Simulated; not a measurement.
# AgI: hot electrons and the phonons, part 3 of 4

How does electronic heating change the bonding of AgI? The cell was relaxed beforehand at this level; its volume lies 11.9 % under that of the starting entry.

DFT LDA, scalar-relativistic, plane waves, PAW.

So far. Step 8 (Phonons, smearing width 0.5 eV, width 0.5 eV): Against step 6 (now smearing width 0.5 eV and width 0.5 eV), the free energy moves by -60.8 meV an atom. Step 9 (Self-consistent run, smearing width 0.9 eV, width 0.9 …): Against step 7 (now smearing width 0.9 eV and width 0.9 eV), the free energy moves by -279.5 meV an atom and the pressure goes from -0.13 to 1.44 GPa.

### Step 11. Dispersion with thermal carriers, carrier screening no

The reference: the carriers enter the force constants, but the long-range dipole term is left unscreened.

This step: DFT LDA, scalar-relativistic, plane waves, PAW.

input.yaml

```yaml
crystal:
  lattice:
    - [4.171468169, 0.0, 0.057030102]
    - [0.0, 4.1718588061, 0.0]
    - [-0.080635087, 0.0, 5.8980686156]
  atoms:
    - { symbol: Ag, position: [0.2499930728, 0.25, 0.2500051522] }
    - { symbol: Ag, position: [0.7500069272, 0.75, 0.7499948478] }
    - { symbol: I, position: [0.749995867, 0.75, 0.2499975216] }
    - { symbol: I, position: [0.250004133, 0.25, 0.7500024784] }
kpoints:
  mp_grid: { grid: [8, 8, 6] }
hamiltonian:
  xc: lda
scf:
  occupations: { method: fermi_dirac, width: 0.3 }
  n_extra_bands: 10
output:
  eigenvalues: true
phonons:
  method: dfpt
  qmesh: [2, 2, 2]
  temperatures: { t_max: 1000, t_step: 50 }
  qpath:
    path:
      - [[0.0, 0.0, 0.0], [0.49999995, 0.50000005, 2.0e-08], [0.49999995, 0.50000005, 0.50000002], [0.49999995, 0.0, 0.50000002], [0.0, 0.0, 0.0], [0.0, 0.0, 1.0], [0.24989155, 0.0, 1.00000001]]
      - [[0.75010835, 0.0, 3.0e-08], [0.0, 0.0, 0.0]]
      - [[0.49999995, 0.50000005, 2.0e-08], [0.75010835, 0.2498916, 3.0e-08]]
      - [[0.24989155, 0.2498916, 1.00000001], [0.0, 0.0, 1.0]]
    npoints: 10
```

Run with:

```sh
$ dft run input.yaml --threads 4 --pin off --max-ram 8192MiB --backend cpu --events-out ev --progress --plain --runs-dir out
```

Numbers of over 12 decimals in the logs are rounded to 6 here.

The program printed:

```text
[...]
Crystal: 4 atoms, lattice volume = 102.662 Å³
Basis set: ecut = 420 eV, 1963 PW (Γ), exchange–correlation on 60×60×80 points (8 copies of the dense FFT grid, shifted against one another)
Bands: 46, of which v1, the nominal top of the filled ones, is band 36 counted from 1 (35 counted from 0)
Symmetry: 32 space group operations
k-points: 60 of 384
[...]
SCF iter   1: F=—  HF=-29628.562670 eV  |F-HF|=—  |Δ(HF+E_count)|=         —  Δρ=1.00e-2  dr2=7.89e-2  ethr=1.77e-3  ⟨swp⟩=9.6  Hψ=12316  notcnv=0  defer=1
[...]
SCF iter  10: F=-29628.538067 eV  HF=-29628.538067 eV  |F-HF|=0.00e0  |Δ(HF+E_count)|=  2.18e-11  Δρ=2.58e-8  dr2=3.87e-13  ethr=1.00e-12  ⟨swp⟩=7.0  Hψ=12795  notcnv=0
SCF 1 converged in 10 iterations: F = -29628.538067 eV  dr2 = 3.87e-13
[...]
Crystal: 2 atoms, lattice volume = 51.331 Å³
Basis set: ecut = 420 eV, 965 PW (Γ), exchange–correlation on 60×60×60 points (8 copies of the dense FFT grid, shifted against one another)
Bands: 23, of which v1, the nominal top of the filled ones, is band 18 counted from 1 (17 counted from 0)
Symmetry: 16 space group operations
k-points: 59 of 512
[...]
SCF iter   6: F=-14814.269031 eV  HF=-14814.269031 eV  |F-HF|=0.00e0  |Δ(HF+E_count)|=  1.82e-12  Δρ=3.88e-8  dr2=1.05e-12  ethr=1.00e-12  ⟨swp⟩=4.8  Hψ=4283  notcnv=0
SCF 2 converged in 6 iterations: F = -14814.269031 eV  dr2 = 1.05e-12
[...]
k-points: 150 of 512 (irreducible under 2 space group operations, time reversal used)
[...]
SCF iter   7: F=-14814.235782 eV  HF=-14814.235782 eV  |F-HF|=0.00e0  |Δ(HF+E_count)|=  4.00e-11  Δρ=1.73e-7  dr2=4.33e-12  ethr=1.00e-12  ⟨swp⟩=9.2  Hψ=15957  notcnv=0
SCF 3 converged in 7 iterations: F = -14814.235782 eV  dr2 = 4.33e-12
NSCF: frozen V_eff on 150 k-points
[...]
DFPT response loops at Γ: preconditioner auto → Resta (q_TF=auto, 2.572 Å⁻¹)  ε∞=19.7 (no band partly filled); β = 1.00, the filter's whole step (`scf.mixing.beta` (0.50) is not read by the response loops at its default; to damp them type it under 1.00, their step now; it binds the ground state too); Broyden in place of MSR1
── the response to a field inside a basis, on 10×10×10 k-points: an SCF that follows is theirs, and a resumed run solves both again ──
Bands: 19, of which v1, the nominal top of the filled ones, is band 18 counted from 1 (17 counted from 0)
k-points: 99 of 1000
[...]
Eigensolver: Dense (99 Hₖ)
SCF iter   1: F=—  HF=-14814.232701 eV  |F-HF|=—  |Δ(HF+E_count)|=         —  Δρ=1.96e-4  dr2=2.86e-6  ethr=1.00e-1
[...]
SCF iter   4: F=-14814.232702 eV  HF=-14814.232702 eV  |F-HF|=2.07e-8  |Δ(HF+E_count)|=   3.80e-8  Δρ=8.02e-6  dr2=2.52e-8  ethr=4.59e-10
SCF 1 converged in 4 iterations: F = -14814.232702 eV  dr2 = 2.52e-8
[...]
WARN: eigensolver did not converge (k=20): 1 band(s) unlocked after 20 sweeps at ethr=2.54e-12 eV (storage-precision floor; scheduled 1.00e-12 eV) (lowest unlocked band 45, counted from 0; max residual 3.72e-6 eV among the unlocked bands, 3.72e-6 eV over every band; other slots of this pass that fall short are told together in one closing line; warning suppressed until the next SCF loop or pass starts)
WARN: eigensolver did not converge in 3 slots of this pass, the one above among them; of largest residual over every band (k=36): 1 band(s) unlocked (lowest unlocked band 45, counted from 0; max residual 3.97e-5 eV among the unlocked bands, 3.97e-5 eV over every band); of lowest unlocked band (k=20): band 45
[...]
DFPT response loops at q = (0, 0, 0) (fractional): preconditioner auto → Kerker (q_TF=auto, 2.572 Å⁻¹) (partly filled bands, converged f_vac=0.026); β = 1.00, the filter's whole step (`scf.mixing.beta` (0.50) is not read by the response loops under this deck's `scf.mixing.preconditioner`; to damp them name `kerker` or `kerker_dos`, under which they read `scf.mixing.beta`, and type it under 1.00, their step now; both keys bind the ground state too); Broyden in place of MSR1
[...]
SCF converged after 10 iterations
Free energy (F): -29628.538067 eV
[...]
Internal energy: -29628.359624 eV  (E = F + TS)
E sigma→0 (E₀):  -29628.448846 eV
Entropy (-TS):   -0.178443 eV (-44.611 meV/atom)
Fermi energy:    11.468567 eV
[...]
--- Band table (eV; the first three rows and the last of 60) ---
  k-point 0: bands = [... 32 lower, 7.9392, 9.2666, 9.2674, 9.2674, 11.1019, 11.8269, 16.2093, 19.0537, ... 6 higher]
  k-point 1: bands = [... 32 lower, 8.1729, 9.0846, 9.2371, 9.2371, 11.3816, 12.5353, 16.2848, 18.2821, ... 6 higher]
  k-point 2: bands = [... 32 lower, 8.5751, 8.9032, 9.1196, 9.1196, 12.2898, 13.8442, 16.5159, 16.8344, ... 6 higher]
  k-point 59: bands = [... 32 lower, 7.8865, 7.8865, 8.4959, 8.4959, 14.0562, 14.0562, 16.7001, 16.7001, ... 6 higher]
--- Phonons (Γ-DFPT): 4 representative perturbations + reference (Σ response iterations 12) ---
  ASR residual: 6.230e-5 → 0.000e0 eV/Å²; symmetrization residual: 3.805e-5 eV/Å²
  ASR residual per site (eV/Å²): 4.11e-5 4.11e-5 6.23e-5 6.23e-5
[...]
Unit cell's response to a homogeneous field: 3 representative field directions (Σ response iterations 15)
  ε∞ (high-frequency dielectric tensor):
        8.753264     0.000000     0.000072
        0.000000     8.753265     0.000000
        0.000072     0.000000     8.747984
  ε⁰ (static dielectric tensor): not given — the deck does not say what the cell's rigid motions are, and on a molecule in a box or a wire the rigid rotations would enter the sum over the modes at Γ. For a crystal or a slab, whose only rigid motions are the translations, set phonons.rigid_motions: translations.
  Born effective charges Z* (e; rows j = field, columns β = displacement):
    site 0:
         1.65713    0.00000    0.00007
         0.00000    1.65713    0.00000
         0.00007   -0.00000    1.65178
    site 1:
         1.65713    0.00000    0.00007
         0.00000    1.65713    0.00000
         0.00007   -0.00000    1.65178
    site 2:
        -1.65713   -0.00000   -0.00007
        -0.00000   -1.65713   -0.00000
        -0.00007    0.00000   -1.65178
    site 3:
        -1.65713   -0.00000   -0.00007
        -0.00000   -1.65713   -0.00000
        -0.00007    0.00000   -1.65178
  Z* charge neutrality: 1.178e-2 e pre-enforcement
  solved inside a basis spanned on the 8×8×8 k-mesh of the crystal's primitive cell, which the run's holds 2 times, on 10×10×10 k-points, its susceptibility summed on 14×12×12: ε∞ is read to err by 4.2e-2, Z* by 2.4e-2 e; Z* is corrected for what the basis lacks
  optical modes at Γ without the LO–TO term, one row a degenerate level:
      ω (cm⁻¹)  modes    IR ((D/Å)²/amu)
         34.67      2             0.0000
         51.32      1             0.0000
         78.90      2             4.3462
         79.14      1             2.1591
         99.55      2             0.0000
        121.09      1             0.0000
  optical modes at Γ + LO–TO along q̂ = [1.0000, 0.0000, 0.0000]:
      ω (cm⁻¹)  modes    IR ((D/Å)²/amu)
         34.67      2             0.0000
         51.32      1             0.0000
         78.90      1             2.1731
         79.14      1             2.1591
         99.55      2             0.0000
        106.69      1             2.1731
        121.09      1             0.0000
  optical modes at Γ + LO–TO along q̂ = [0.0000, 1.0000, 0.0000]:
      ω (cm⁻¹)  modes    IR ((D/Å)²/amu)
         34.67      2             0.0000
         51.32      1             0.0000
         78.90      1             2.1731
         79.14      1             2.1591
         99.55      2             0.0000
        106.69      1             2.1731
        121.09      1             0.0000
  optical modes at Γ + LO–TO along q̂ = [0.0000, 0.0000, 1.0000]:
      ω (cm⁻¹)  modes    IR ((D/Å)²/amu)
         34.67      2             0.0000
         51.32      1             0.0000
         78.90      1             2.1731
         78.90      1             2.1731
         99.55      2             0.0000
        106.73      1             2.1591
        121.09      1             0.0000
--- Phonons (arbitrary-q DFPT): 6 irreducible q on the 2×2×2 mesh ---
  q = [0.0000, 0.0000, 0.0000] (star 1, of the zone-centre solve; hermiticity 1.90e-5, symmetrization 6.53e-6): -0.00 -0.00 0.00 34.67 34.67 51.32 78.90 78.90 79.14 99.55 99.55 121.09
  q = [0.0000, 0.0000, -0.5000] (star 1, 4 solved perturbations on 130 of 384 k-point pairs; hermiticity 2.42e-5, symmetrization 6.23e-6): 27.33 27.33 27.33 27.33 80.18 80.18 87.51 87.51 90.05 90.05 90.05 90.05
  q = [0.0000, -0.5000, 0.0000] (star 2, 6 solved perturbations in 720 linear systems a pass and spin channel, the states on 130 of 384 k-point pairs; hermiticity 1.34e-5, symmetrization 5.63e-6): 39.10 39.10 44.81 44.81 70.41 70.41 86.17 86.17 101.79 101.79 102.45 102.45
[...]
sum rule: each row above includes the acoustic sum rule's correction from the zone centre's row sums; it moved no ω² by more than (0.37 cm⁻¹)²
  mesh force constants: q→R imaginary residual 7.29e-18; ASR residual 6.230e-5 → 0.000e0 eV/Å²; symmetrization residual 2.665e-15 eV/Å²
  interpolated dispersion: 96 rows × 12 modes
  density of states and harmonic sums: on the 16×16×12 q-mesh, interpolated from the force constants of a 2×2×2 supercell (with the dipole–dipole term)
  largest difference from the sums on the solved wave vectors: F 7.99e-2 eV, S 1.12e-4 and C_V 3.22e-5 eV/K
  zero-point energy: 0.054033 eV/cell   skipped modes (ω ≤ 0): 3   left out of the sums: 8.14e-5 of the cell's modes: C_V's classical limit lies that fraction below 3 k_B per atom; for a crystal, a wire or a layer, F and S can be off by more, and a phonons.interpolated_qmesh denser along its periods is the remedy for the sampling
```

Run time: 9.2 min. Hardware: 4 threads of Arm Neoverse V1, shared host; peak memory 1.7 GiB.

This step gave:

| Property | Result |
| --- | --- |
| free energy | -29628.5381 eV |
| energy at zero smearing | -29628.4488 eV |
| smearing term TS | 0.1784 eV |
| energy per atom | -7407.1122 eV |
| ε static absent | rigid_motions_undeclared |
| lowest on path | 0 cm⁻¹ |
| zero point energy | 0.05403 eV/cell |
| unstable on mesh | no |
| share imaginary | 0 |
| highest frequency | 121.1 cm⁻¹ |
| mean frequency | 72.6 cm⁻¹ |
| Debye temperature moment2 | 144 K, from the second moment of the spectrum |
| log mean frequency | 66.8 cm⁻¹ |

ε∞:

```
8.75 0.00 0.00
0.00 8.75 0.00
0.00 0.00 8.75
```

Born charge (rows field, columns displacement) (e), principal values of the symmetric part by kind of site:

```csv
atom,atoms with these values,low,middle,high,mean
Ag1,2,1.65,1.66,1.66,1.66
I3,2,-1.66,-1.66,-1.65,-1.66
```

In full for Ag1:

```
1.66 0.00 0.00
0.00 1.66 0.00
0.00 0.00 1.65
```

LO-TO term included. The phonon branches at the labelled points (cm⁻¹):

```csv
point,branch 1,branch 2,branch 3,branch 4,branch 9,branch 10,branch 11,branch 12
Γ,0,0,0,35,100,100,107,121
X,35,35,35,35,100,100,121,121
P,45,45,45,45,111,111,111,111
N,40,40,40,40,95,95,116,116
Γ,0,0,0,35,100,100,107,121
M,0,0,0,35,100,100,107,121
S,24,26,42,48,88,103,107,116
jump to S0,24,26,42,48,88,103,107,116
Γ,0,0,0,35,100,100,107,121
jump to X,35,35,35,35,100,100,121,121
R,26,29,44,48,90,90,109,111
jump to G,26,29,44,48,90,90,109,111
M,0,0,0,35,100,100,107,121
```

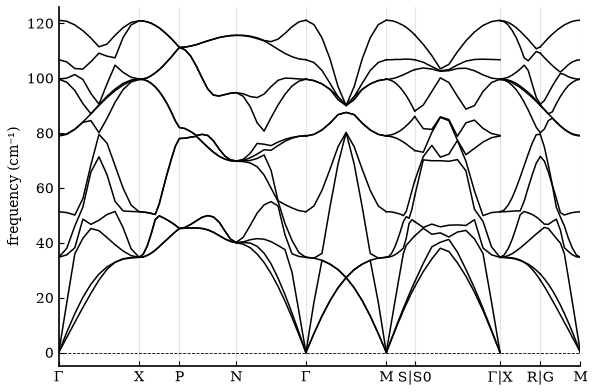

Phonon branches along the path.

The phonon density of states has structure finer than the step of the table below, so its rows give means over 10 cm⁻¹, whole bins alone (the curve runs from 0.5 to 122 cm⁻¹). Peaks (cm⁻¹: height): 44.5: 0.244, 48.5: 0.187, 69.5: 0.188, 84.5: 0.167, 93.5: 0.178, 106.5: 0.162, 113.5: 0.251.

Tetrahedra on 16 16 12, mean over bins of 1 cm⁻¹. Table of phonon density of states by wavenumber; means over each step:

```csv
wavenumber (cm⁻¹),phonon density of states (1/cm⁻¹/cell)
10,0.00374
20,0.0180
30,0.0619
40,0.185
50,0.147
60,0.0565
70,0.142
80,0.136
90,0.139
100,0.119
110,0.167
```

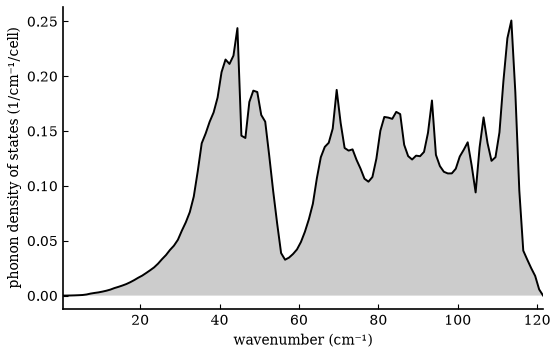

Phonon density of states against wavenumber.

Harmonic. Thermo, by row:

```csv
T (K),F_vib (meV/atom),S (J/mol-atom/K),C_V (J/mol-atom/K)
0,13.51,0,0
50,10.99,13.06,17.36
100,0.3,27.17,22.57
150,-16.37,36.61,23.84
200,-37.22,43.54,24.31
250,-61.24,48.99,24.53
300,-87.83,53.47,24.66
350,-116.5,57.28,24.73
400,-147.1,60.59,24.78
450,-179.3,63.51,24.81
500,-212.9,66.12,24.84
550,-247.8,68.49,24.86
600,-283.8,70.66,24.87
650,-321,72.65,24.88
700,-359.1,74.49,24.89
750,-398.1,76.21,24.89
800,-438.1,77.81,24.9
850,-478.8,79.33,24.91
900,-520.3,80.75,24.91
950,-562.5,82.09,24.91
1000,-605.3,83.37,24.91
```

C_V, S against temperature; values in J/mol-atom/K:

```csv
temperature (K),C_V,S
0,0,0
50,17.4,13.1
100,22.6,27.2
150,23.8,36.6
200,24.3,43.5
250,24.5,49.0
300,24.7,53.5
350,24.7,57.3
400,24.8,60.6
450,24.8,63.5
500,24.8,66.1
550,24.9,68.5
600,24.9,70.7
650,24.9,72.6
700,24.9,74.5
750,24.9,76.2
800,24.9,77.8
850,24.9,79.3
900,24.9,80.7
950,24.9,82.1
1000,24.9,83.4
```

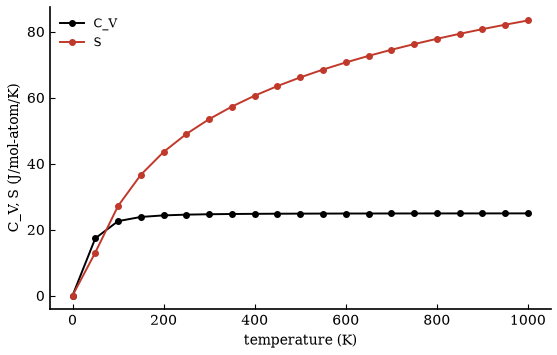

C_V, S against temperature.

No LO-TO term; unit eigenvectors of the mass-weighted matrix. Modes at Γ, with each element's share of the kinetic energy:

```csv
mode,frequency (cm⁻¹),Ag %,I %
1,0.0,46,54
2,0.0,46,54
3,0.0,46,54
4,34.7,66,34
5,34.7,66,34
6,51.3,79,21
7,78.9,54,46
8,78.9,54,46
9,79.1,54,46
10,99.6,34,66
11,99.6,34,66
12,121.1,21,79
```

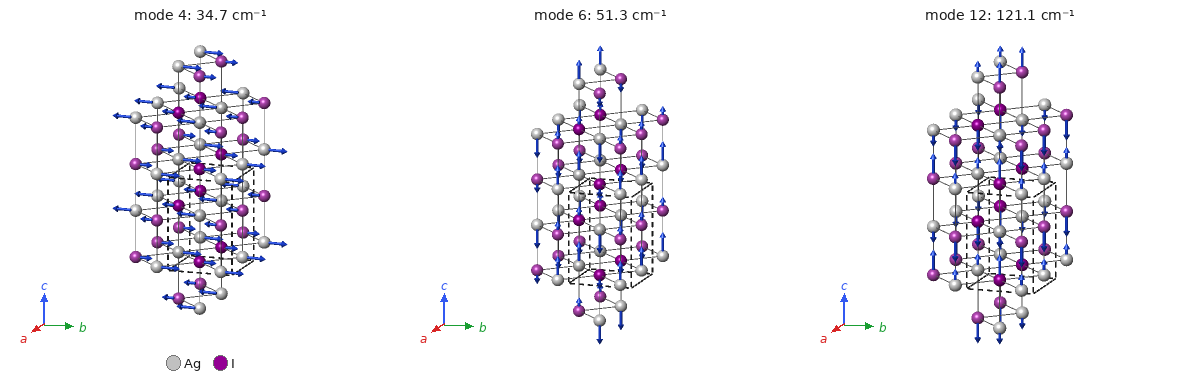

Displacement patterns of modes 4, 6 and 12 at Γ; arrows are exaggerated. 2×1×2 cells are drawn. Some periodic images of atoms are drawn too.

Lowest modes at the softest wavevector of the mesh; phase exp(i q.(R + tau)). The modes at q = (0.000, 0.000, 0.500) (shares of kinetic energy by element, %):

```csv
mode,frequency (cm⁻¹),Ag %,I %
1,27.3,59,41
2,27.3,59,41
3,27.3,59,41
4,27.3,59,41
5,80.2,96,4
6,80.2,96,4
```

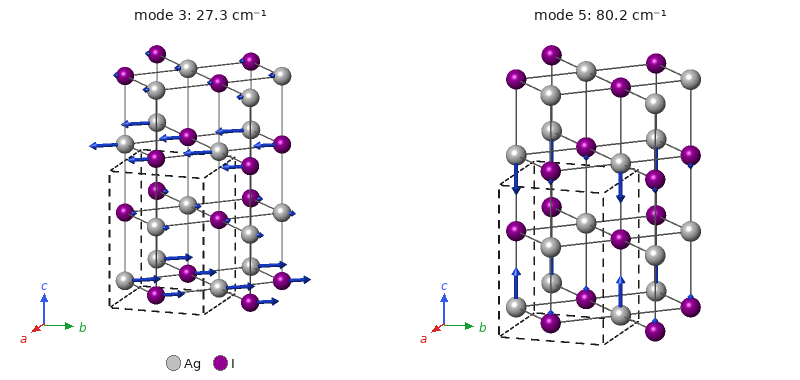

Displacement patterns of modes 3 and 5 at q = (0.000, 0.000, 0.500); arrows are exaggerated. 2×2×2 cells are drawn.

Phonopy on the run's constants, 13x13x9 mesh, Gaussian sigma 2.0 cm⁻¹. Table of modes by wavenumber; read off at these points; values in 1/cm⁻¹/cell:

```csv
wavenumber (cm⁻¹),Ag,I
-10.0,0,0
0.0,1.8e-4,2.1e-4
10.0,0.0018,0.00213
20.0,0.00767,0.00896
30.0,0.0279,0.0308
40.0,0.0860,0.103
41.9,0.0884,0.116
42.8,0.0873,0.117
50.0,0.0826,0.0768
60.0,0.0386,0.0136
70.0,0.122,0.0319
80.0,0.0890,0.0536
85.6,0.0966,0.0552
90.0,0.0771,0.0561
100.0,0.0432,0.0778
110.0,0.0306,0.123
112.9,0.0295,0.155
120.0,0.00357,0.0144
130.0,0,0
```

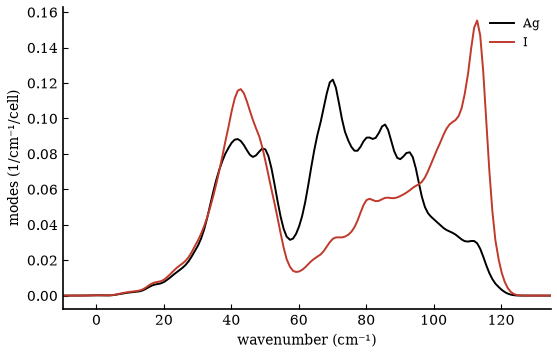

Modes against wavenumber.

Harmonic mean-square displacement, third of the trace. U eq, by row:

```csv
T (K),Ag1 U_eq (Å²),Ag2 U_eq (Å²),I3 U_eq (Å²),I4 U_eq (Å²)
0,0.00265,0.00265,0.00216,0.00216
100,0.00816,0.00816,0.00688,0.00688
300,0.02351,0.02351,0.01982,0.01982
600,0.04683,0.04683,0.03949,0.03949
```

U (Cartesian) at 300 K (Å²), principal values of the symmetric part by kind of site:

```csv
atom,atoms with these values,low,middle,high,mean
Ag1,2,0.0232,0.0237,0.0237,0.0235
I3,2,0.0182,0.0206,0.0206,0.0198
```

In full for Ag1:

```
0.0237 0.0000 0.0000
0.0000 0.0237 0.0000
0.0000 0.0000 0.0232
```

Transverse modes. Infrared lines, with heights relative to the strongest:

```csv
position (cm⁻¹),lines merged,"IR intensity ((D/A)^2/amu), degenerate modes summed, relative"
35,1,0.0
51,1,0.0
79,2,100
100,1,0.0
121,1,0.0
```

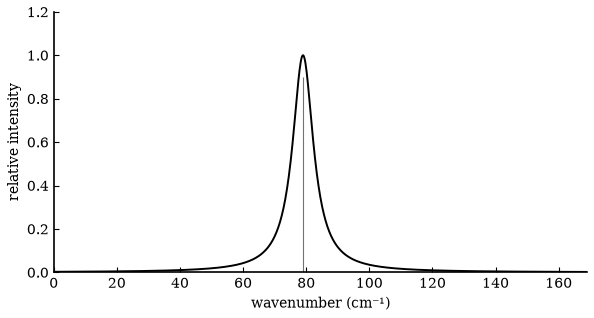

The infrared spectrum, broadened with Lorentzians of width 8 cm⁻¹; bars mark the lines.

### Step 12. Dispersion with thermal carriers, carrier screening yes

input.yaml: that of step 11 with these lines changed.

```diff
@@ -30 +30,2 @@
     npoints: 10
+  carrier_screening: true
```

The program printed:

```text
[...]
Crystal: 4 atoms, lattice volume = 102.662 Å³
Basis set: ecut = 420 eV, 1963 PW (Γ), exchange–correlation on 60×60×80 points (8 copies of the dense FFT grid, shifted against one another)
Bands: 46, of which v1, the nominal top of the filled ones, is band 36 counted from 1 (35 counted from 0)
Symmetry: 32 space group operations
k-points: 60 of 384
[...]
78.90      1             2.1741
         99.55      2             0.0000
        106.88      1             2.1731
        121.09      1             0.0000
  the carriers of the deck's filling screen more than half of the dipole–dipole term, in a medium of the cell's mean ε∞, within 3.18e-1 Å⁻¹ of Γ, 2.41e-1 of the lattice's Debye wave vector; it is laid as they screen it
--- Phonons (arbitrary-q DFPT): 6 irreducible q on the 2×2×2 mesh ---
[...]
interpolated dispersion: 96 rows × 12 modes
[...]
[key lines of the parts left out:]
SCF converged after 10 iterations
Free energy (F): -29628.538067 eV
Fermi energy:    11.468567 eV
```

Run time: 11 min. Hardware: 4 threads; peak memory 1.9 GiB.

This step gave:

- zero point energy: 0.05394 eV/cell
- mean frequency: 72.4 cm⁻¹
- Debye temperature moment2: 143 K, from the second moment of the spectrum
- log mean frequency: 66.7 cm⁻¹

ε∞:

```
8.75 0.00 0.00
0.00 8.75 0.00
0.00 0.00 8.75
```

The ε∞ is isotropic, 8.75.

(Continued in part 4 of 4.)

[Launcher and loader lines and one remark on files are left out of these logs.]

[Logs are printed without paths, hosts, clocks, repeated set-up lines and the standing remarks that a program may print on its own settings, such as how far it seeks lower states.]

[Hosts, paths, dates, database ids (printed as entryN), source tags and the programs' standing remarks are cut or masked in the printed files.]
